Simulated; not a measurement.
# C₄H₁₂Sn: one molecule under many settings, part 2 of 2

Gaussian basis; the settings change from run to run. Earlier steps stand in the parts before.

## Step 6: B2PLYP/def2-TZVPP

Set apart from the defaults: atoms shaken by 0.03 Å.

in.yaml reads:

```yaml
crystal:
  periodic: [false, false, false]
  atoms:
    - {symbol: C, position_ang: [0.768778, 1.212312, -1.754389]}
    - {symbol: C, position_ang: [1.382417, 0.997293, -0.429523]}
    - {symbol: Sn, position_ang: [1.029813, -0.985317, 0.346462]}
    - {symbol: C, position_ang: [-1.123613, -1.271735, 0.512106]}
    - {symbol: C, position_ang: [-1.860347, -0.206913, 1.260157]}
    - {symbol: H, position_ang: [0.912255, 2.265554, -2.081015]}
    - {symbol: H, position_ang: [1.017582, 0.504769, -2.522042]}
    - {symbol: H, position_ang: [-0.330053, 1.132973, -1.669387]}
    - {symbol: H, position_ang: [2.447767, 1.122036, -0.468274]}
    - {symbol: H, position_ang: [1.060298, 1.707800, 0.372617]}
    - {symbol: H, position_ang: [1.679864, -1.150996, 1.892912]}
    - {symbol: H, position_ang: [1.740673, -2.166889, -0.636823]}
    - {symbol: H, position_ang: [-1.536965, -1.306633, -0.534786]}
    - {symbol: H, position_ang: [-1.252401, -2.285811, 0.917500]}
    - {symbol: H, position_ang: [-2.872215, -0.354476, 1.365539]}
    - {symbol: H, position_ang: [-1.463743, -0.131678, 2.375791]}
    - {symbol: H, position_ang: [-1.641828, 0.778048, 0.880839]}
basis:
  gaussian: {orbitals: def2-TZVPP}
hamiltonian: {xc: {name: B2PLYP}}
output: {forces: true}
```

Launch:

```bash
$ dft run in.yaml --threads 4 --pin off --events-out ev --progress --plain --max-ram 11315MiB
```

The program printed (excerpt; [...] marks lines left out):

```text
Functional definition: B2PLYP
  name "B2PLYP"
  cite "Grimme, J. Chem. Phys. 124, 034108 (2006) doi:10.1063/1.2148954"
  cite "Becke, Phys. Rev. A 38, 3098 (1988) doi:10.1103/PhysRevA.38.3098"
  cite "Lee, Yang & Parr, Phys. Rev. B 37, 785 (1988) doi:10.1103/PhysRevB.37.785"
[...]
2121 factors; integrals over basis functions are off by at most 1.1e-3 eV
[...]
mean field -10156.76798522 eV, -373.2543389524 hartree, gradient 9.0e-6 eV, S^2 0.000000; 0 other end points of the search recorded, 0 dependent functions left out
8 core orbitals not correlated: weight in the atoms' cores, before any rotation towards them, 1.000 or more for the frozen orbitals, at most 0.000 for the correlated occupied ones
reference -10156.76821397 eV, -373.2543473587 hartree; 21, 21 occupied and 313, 313 virtual orbitals, 2121 factors
second order -34.68505236 eV of doubles, -0.00000000 eV of singles
[...]
Atom 7 at    -0.330053     1.132973    -1.669387 Å, force     0.252645    -0.021596    -0.048216 eV/Å
Atom 8 at     2.447767     1.122036    -0.468274 Å, force     0.655744     0.017675    -0.050805 eV/Å
Atom 9 at     1.060298     1.707800     0.372617 Å, force    -0.058662    -0.458124    -0.850174 eV/Å
Atom 10 at     1.679864    -1.150996     1.892912 Å, force     0.177844    -0.005955     0.347026 eV/Å
Atom 11 at     1.740673    -2.166889    -0.636823 Å, force     0.034917    -0.139300    -0.191063 eV/Å
Atom 12 at    -1.536965    -1.306633    -0.534786 Å, force     0.494444    -0.126344     0.834347 eV/Å
Atom 13 at    -1.252401    -2.285811     0.917500 Å, force    -0.146027     0.379988     0.011687 eV/Å
Atom 14 at    -2.872215    -0.354476     1.365539 Å, force    -2.400319    -0.350146    -0.104981 eV/Å
Atom 15 at    -1.463743    -0.131678     2.375791 Å, force    -0.714467    -0.247085    -2.011107 eV/Å
Atom 16 at    -1.641828     0.778048     0.880839 Å, force    -0.219272     0.350077    -0.382585 eV/Å
Dipole moment:    -0.097553     0.118487    -0.074777 e Å
```

Wall time 37 s (4 threads of Arm Neoverse V1, shared host); peak memory 1.4 GiB.

Largest force 4.653 eV/Å, dipole 0.82 D.

## Step 7: B2PLYP/ANO-RCC-VTZP

in.yaml reads:

```yaml
crystal:
  periodic: [false, false, false]
  atoms:
    - {symbol: C, position_ang: [0.714369, 1.246426, -1.723680]}
    - {symbol: C, position_ang: [1.398986, 0.991536, -0.388373]}
    - {symbol: Sn, position_ang: [1.015826, -0.983477, 0.382326]}
    - {symbol: C, position_ang: [-1.115884, -1.270684, 0.505040]}
    - {symbol: C, position_ang: [-1.810933, -0.186115, 1.315817]}
    - {symbol: H, position_ang: [0.914188, 2.257163, -2.093174]}
    - {symbol: H, position_ang: [1.055301, 0.547754, -2.492605]}
    - {symbol: H, position_ang: [-0.371566, 1.139607, -1.649596]}
    - {symbol: H, position_ang: [2.481532, 1.113463, -0.472837]}
    - {symbol: H, position_ang: [1.061934, 1.706892, 0.366491]}
    - {symbol: H, position_ang: [1.708414, -1.156703, 1.943464]}
    - {symbol: H, position_ang: [1.713822, -2.152253, -0.663437]}
    - {symbol: H, position_ang: [-1.500393, -1.300884, -0.517878]}
    - {symbol: H, position_ang: [-1.295883, -2.258646, 0.935677]}
    - {symbol: H, position_ang: [-2.892819, -0.346137, 1.359994]}
    - {symbol: H, position_ang: [-1.446342, -0.155250, 2.346238]}
    - {symbol: H, position_ang: [-1.649650, 0.806907, 0.886834]}
basis:
  gaussian: {orbitals: ANO-RCC-VTZP}
hamiltonian: {xc: {name: B2PLYP}}
```

The command is unchanged.

The program printed (excerpt; [...] marks lines left out):

```text
Functional definition: B2PLYP
  name "B2PLYP"
  cite "Grimme, J. Chem. Phys. 124, 034108 (2006) doi:10.1063/1.2148954"
  cite "Becke, Phys. Rev. A 38, 3098 (1988) doi:10.1103/PhysRevA.38.3098"
  cite "Lee, Yang & Parr, Phys. Rev. B 37, 785 (1988) doi:10.1103/PhysRevB.37.785"
[...]
2152 factors; integrals over basis functions are off by at most 1.2e-3 eV
[...]
mean field -172387.69052780 eV, -6335.1307783231 hartree, gradient 5.3e-6 eV, S^2 0.000000; 0 other end points of the search recorded, 0 dependent functions left out
22 core orbitals not correlated: weight in the atoms' cores, before any rotation towards them, 1.000 or more for the frozen orbitals, at most 0.000 for the correlated occupied ones
reference -172387.69077840 eV, -6335.1307875326 hartree; 21, 21 occupied and 313, 313 virtual orbitals, 2152 factors
second order -41.12359787 eV of doubles, -0.00000000 eV of singles
Total energy: -172398.79414982 eV, -6335.5388289063 hartree
Relativity: scalar
```

Run time: 43 s. Hardware: 4 threads of Arm Neoverse V1, shared host; peak memory 2.1 GiB.

## Step 8: r2SCANh/def2-mTZVPP

This run has atoms shaken by 0.08 Å, finite nuclei, D3(BJ) with three-body dispersion, the search for lower states set to off.

in.yaml reads:

```yaml
crystal:
  periodic: [false, false, false]
  atoms:
    - {symbol: C, position_ang: [0.697936, 1.275498, -1.682550]}
    - {symbol: C, position_ang: [1.399687, 0.909625, -0.341550]}
    - {symbol: Sn, position_ang: [0.962591, -1.052829, 0.203216]}
    - {symbol: C, position_ang: [-1.199597, -1.221035, 0.682683]}
    - {symbol: C, position_ang: [-1.841259, -0.138709, 1.262714]}
    - {symbol: H, position_ang: [1.062888, 2.212091, -2.051704]}
    - {symbol: H, position_ang: [1.063648, 0.546337, -2.388888]}
    - {symbol: H, position_ang: [-0.381433, 1.105089, -1.641462]}
    - {symbol: H, position_ang: [2.600625, 0.992244, -0.640626]}
    - {symbol: H, position_ang: [0.950969, 1.578827, 0.335839]}
    - {symbol: H, position_ang: [1.947053, -1.079606, 1.895213]}
    - {symbol: H, position_ang: [1.753074, -2.173724, -0.706341]}
    - {symbol: H, position_ang: [-1.474962, -1.298367, -0.463672]}
    - {symbol: H, position_ang: [-1.314048, -2.281056, 0.994517]}
    - {symbol: H, position_ang: [-2.793272, -0.440085, 1.380834]}
    - {symbol: H, position_ang: [-1.478404, -0.096182, 2.277508]}
    - {symbol: H, position_ang: [-1.599401, 0.649389, 0.775282]}
basis:
  gaussian: {orbitals: def2-mTZVPP, nuclear_model: gaussian}
hamiltonian: {xc: {name: r2SCANh}, dispersion: d3bjatm}
scf: {lower_state_search: off}
output: {forces: true}
```

Same command.

The program printed (excerpt; [...] marks lines left out):

```text
Functional definition: r2SCANh
  name "r2SCANh"
  cite "Bursch, Neugebauer, Ehlert & Grimme, J. Chem. Phys. 156, 134105 (2022) doi:10.1063/5.0086040"
  cite "Furness, Kaplan, Ning, Perdew & Sun, J. Phys. Chem. Lett. 11, 8208 (2020) doi:10.1021/acs.jpclett.0c02405"
  cite "Furness, Kaplan, Ning, Perdew & Sun, J. Phys. Chem. Lett. 11, 9248 (2020) doi:10.1021/acs.jpclett.0c03077"
  parent r2scan
[...]
1707 factors; integrals over basis functions are off by at most 1.2e-3 eV
[...]
mean field -10172.50623046 eV, -373.8327087972 hartree, gradient 9.4e-6 eV, S^2 0.000000; 0 other end points of the search recorded, 0 dependent functions left out
[...]
reference -10172.50624754 eV, -373.8327094247 hartree; 29, 29 occupied and 143, 143 virtual orbitals, 1707 factors
Total energy: -10172.62479655 eV, -373.8370660205 hartree
[...]
Atom 9 at     0.950969     1.578827     0.335839 Å, force     0.582558     0.983841     1.566826 eV/Å
Atom 10 at     1.947053    -1.079606     1.895213 Å, force    -0.961472    -0.187258    -1.525468 eV/Å
Atom 11 at     1.753074    -2.173724    -0.706341 Å, force     0.135222    -0.684931    -0.698920 eV/Å
Atom 12 at    -1.474962    -1.298367    -0.463672 Å, force    -0.069141     0.009126     1.849602 eV/Å
Atom 13 at    -1.314048    -2.281056     0.994517 Å, force    -0.324089     0.909208     0.455524 eV/Å
Atom 14 at    -2.793272    -0.440085     1.380834 Å, force    -3.974901     0.134863     0.013780 eV/Å
Atom 15 at    -1.478404    -0.096182     2.277508 Å, force     0.183891     0.760700     0.673628 eV/Å
Atom 16 at    -1.599401     0.649389     0.775282 Å, force     0.645301     5.787577    -2.979500 eV/Å
Dipole moment:    -0.309855     0.058569    -0.254021 e Å
Checks for a lower state left out: stability, starts, cluster_reference, orbital_swaps, neighbouring_geometries, increment
```

Run time: 4.4 s. Hardware: 4 threads of Arm Neoverse V1, shared host.

Largest force 8.708 eV/Å, dipole 1.94 D.

## Step 9: BLYP/ANO-RCC-VTZP

This run has atoms shaken by 0.08 Å, D4 dispersion.

in.yaml reads:

```yaml
crystal:
  periodic: [false, false, false]
  atoms:
    - {symbol: C, position_ang: [0.718612, 1.255129, -1.845843]}
    - {symbol: C, position_ang: [1.369946, 1.250999, -0.408538]}
    - {symbol: Sn, position_ang: [0.960495, -0.974049, 0.272927]}
    - {symbol: C, position_ang: [-1.095456, -1.375429, 0.516112]}
    - {symbol: C, position_ang: [-1.671902, -0.122030, 1.215186]}
    - {symbol: H, position_ang: [0.949079, 2.199097, -2.107628]}
    - {symbol: H, position_ang: [1.126804, 0.516435, -2.356391]}
    - {symbol: H, position_ang: [-0.419807, 1.131146, -1.649501]}
    - {symbol: H, position_ang: [2.466411, 1.143858, -0.413668]}
    - {symbol: H, position_ang: [1.096923, 1.754676, 0.436581]}
    - {symbol: H, position_ang: [1.806918, -1.117694, 1.937011]}
    - {symbol: H, position_ang: [1.809249, -2.292731, -0.658671]}
    - {symbol: H, position_ang: [-1.588599, -1.376343, -0.555014]}
    - {symbol: H, position_ang: [-1.179104, -2.243796, 0.934237]}
    - {symbol: H, position_ang: [-2.926973, -0.317542, 1.430509]}
    - {symbol: H, position_ang: [-1.512478, -0.204173, 2.454249]}
    - {symbol: H, position_ang: [-1.637565, 0.846145, 0.879920]}
basis:
  gaussian: {orbitals: ANO-RCC-VTZP}
hamiltonian: {xc: {name: BLYP}, dispersion: d4}
output: {forces: true}
```

Same command.

The program printed (excerpt; [...] marks lines left out):

```text
Functional definition: BLYP
  name "BLYP"
  cite "Becke, Phys. Rev. A 38, 3098 (1988) doi:10.1103/PhysRevA.38.3098"
  cite "Lee, Yang & Parr, Phys. Rev. B 37, 785 (1988) doi:10.1103/PhysRevB.37.785"
[...]
2202 factors; their error is unknown
[...]
mean field -172418.08266690 eV, -6336.2476688346 hartree, gradient 3.1e-5 eV, S^2 0.000000; 0 other end points of the search recorded, 0 dependent functions left out
[...]
reference -172418.08323359 eV, -6336.2476896599 hartree; 43, 43 occupied and 313, 313 virtual orbitals, 2202 factors
Total energy: -172418.84502556 eV, -6336.2756849988 hartree
Relativity: scalar
Atom 0 at     0.718612     1.255129    -1.845843 Å, force    -3.619251     1.317606     6.084220 eV/Å
Atom 1 at     1.369946     1.250999    -0.408538 Å, force     1.348190    -4.700419    -1.859590 eV/Å
[...]
Atom 7 at    -0.419807     1.131146    -1.649501 Å, force     1.606280     0.192555    -0.918731 eV/Å
Atom 8 at     2.466411     1.143858    -0.413668 Å, force    -0.164212     0.448737    -0.283124 eV/Å
Atom 9 at     1.096923     1.754676     0.436581 Å, force    -1.317210     1.895755     1.667871 eV/Å
Atom 10 at     1.806918    -1.117694     1.937011 Å, force    -0.607246     0.039206    -0.900413 eV/Å
Atom 11 at     1.809249    -2.292731    -0.658671 Å, force    -0.386474     0.696352     0.185537 eV/Å
Atom 12 at    -1.588599    -1.376343    -0.555014 Å, force     0.931383    -0.414977     1.700678 eV/Å
Atom 13 at    -1.179104    -2.243796     0.934237 Å, force    -1.006432    -4.884539     2.780504 eV/Å
Atom 14 at    -2.926973    -0.317542     1.430509 Å, force     2.672234     0.548849    -1.122754 eV/Å
Atom 15 at    -1.512478    -0.204173     2.454249 Å, force     0.513497     0.667285    -2.963317 eV/Å
Atom 16 at    -1.637565     0.846145     0.879920 Å, force     0.753753     2.127643    -1.130395 eV/Å
Dipole moment:    -0.240611     0.201500    -0.185402 e Å
```

Wall time 19 s (4 threads of Arm Neoverse V1, shared host); peak memory 1.1 GiB.

Largest force 8.705 eV/Å, dipole 1.75 D.

## Step 10: The runs in one table

| level | charge | multiplicity | geometry | functions | energy (eV) | time |
| --- | --- | --- | --- | --- | --- | --- |
| CCSD/STO-3G | 0 | 1 | shaken | 59 | -166515.768 | 4.6 s |
| revPBE0/ANO-RCC-VTZP | 0 | 1 | shaken | 356 | -172410.721 | 34 s |
| wPBEh/x2c-TZVPPall | 0 | 1 | relaxed | 352 | -172402.003 | 14 s |
| wB97M-V/def2-SVPD | 0 | 1 | relaxed | 208 | -10167.283 | 12 s |
| B2PLYP/def2-TZVPP | 0 | 1 | shaken | 342 | -10166.133 | 37 s |
| B2PLYP/ANO-RCC-VTZP | 0 | 1 | relaxed | 356 | -172398.794 | 43 s |
| r2SCANh/def2-mTZVPP | 0 | 1 | shaken | 172 | -10172.625 | 4.4 s |
| BLYP/ANO-RCC-VTZP | 0 | 1 | shaken | 356 | -172418.845 | 19 s |

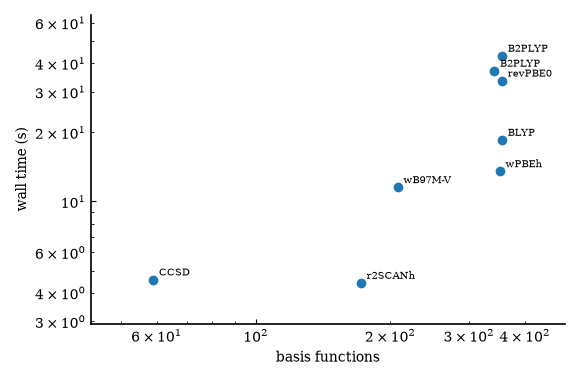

Wall time against the number of basis functions (shared host).

## Step 11: Summary of results

This closing draws on all 2 parts.

```
                                         quantity                       value
                                             runs                           8
                                         quickest  r2SCANh/def2-mTZVPP, 4.4 s
                                          slowest   B2PLYP/ANO-RCC-VTZP, 43 s
spread of total energies, same state and geometry                 162234.7 eV
                  dipole, same state and geometry              0.83 to 0.91 D
```

**Reading.** Run time spans a factor of 10, from r2SCANh/def2-mTZVPP to B2PLYP/ANO-RCC-VTZP. The jobs differ in tasks and options as well as level. The totals spread over 162235 eV; they can't be compared across methods or bases. Some of these runs are scalar-relativistic and others not, which shifts the totals of all-electron atoms past neon by several eV an atom and more; core potentials, where a basis has them, take the core out of the total altogether. At the PBE0-D4/def2-TZVP geometry and in the same state, the sound runs without point charges leave forces up to 0.26 eV/Å (wB97M-V/def2-SVPD), against 8.7 eV/Å where the atoms were moved.
